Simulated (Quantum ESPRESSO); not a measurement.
# Neighbours in SiP₂, shell by shell

SiP₂ in the cubic space group Pa3̄; a = 5.639 Å. The picture shows the structure after relaxing cell and atoms with PBEsol with D3(BJ) dispersion in Quantum ESPRESSO.

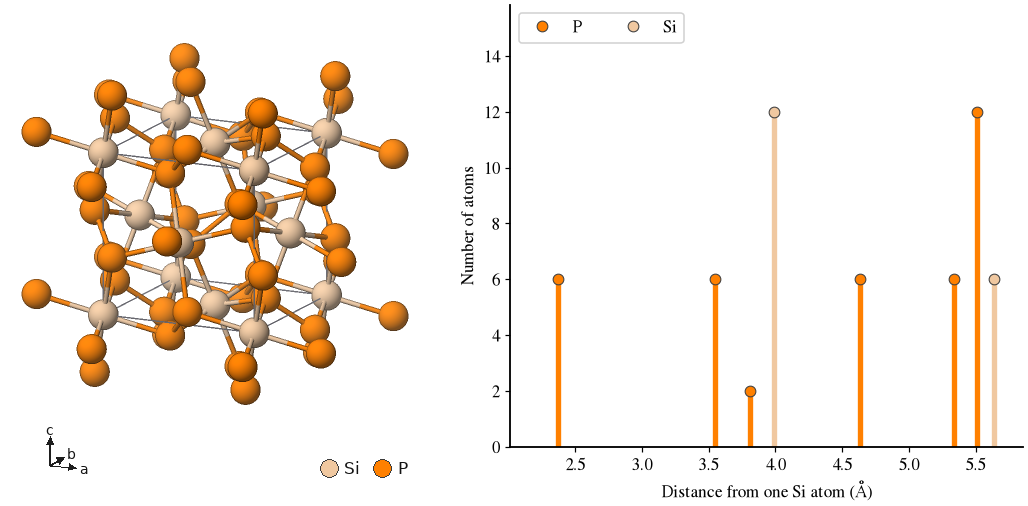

Counting outward from one Si, the atoms come in shells: 6 P at 2.37 Å, 6 P at 3.55 Å, 2 P at 3.81 Å and 12 Si at 3.99 Å. A pair distribution function has its peaks at these distances, each broadened by the atoms' motion. The nearest other Si atoms lie 3.99 Å away, 1.68 times as far as the first shell.

| distance (Å) | element | atoms |
| --- | --- | --- |
| 2.367 | P | 6 |
| 3.551 | P | 6 |
| 3.808 | P | 2 |
| 3.987 | Si | 12 |
| 4.637 | P | 6 |
| 5.339 | P | 6 |
| 5.514 | P | 12 |
| 5.639 | Si | 6 |

Run time: 4.4 min on 4 MPI ranks of Arm Neoverse N1, shared host (Quantum ESPRESSO's pw.x, cell relaxation, PBEsol+D3(BJ), SiP2, 12 atoms, k-mesh 6×6×6, cutoff 598.7 eV).

[This study's Quantum ESPRESSO runs used version 7.5.]
